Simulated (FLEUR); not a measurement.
```
Sc Si
1.0
     3.66000    0.00000    0.00000
    -1.83000    3.16965    0.00000
     0.00000    0.00000    3.87000
Sc Si
1 2
Direct
  0.00000 0.00000 0.00000
  0.66667 0.33333 0.50000
  0.33333 0.66667 0.50000
```

Space group P6/mmm.

All numbers below come from Kohn-Sham DFT of a periodic cell, PBE, all-electron (FLEUR MaX-R8.1 (later development tree)).

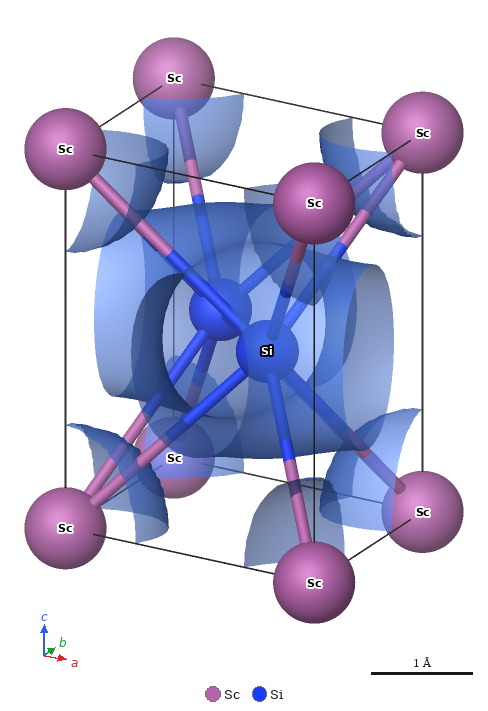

ScSi2. Isosurface of the electron density at 0.3 e/Å³ (blue), seen slightly off an axis. Sticks mark near contacts.

Question: Which contacts does the surface bridge?

Answer: At this value the density is joined into sheets. It bridges the shortest Si–Si (2.11 Å) contacts, where the density stays above the isovalue. It is pinched off along the shortest Sc–Si (2.87 Å) contacts. On the grid the lowest density along these lines, outside the cores, is 0.68 e/Å³ (Si–Si, 2.11 Å) and 0.2 e/Å³ (Sc–Si, 2.87 Å).

The PBE single point behind this (3 atoms in its input) took 2.2 min (wall time) on one thread of Arm Neoverse V1. Launch command: `inpgen -f crystal.txt -profile fastHighL; fleur_MPI`. The host was shared with other jobs.
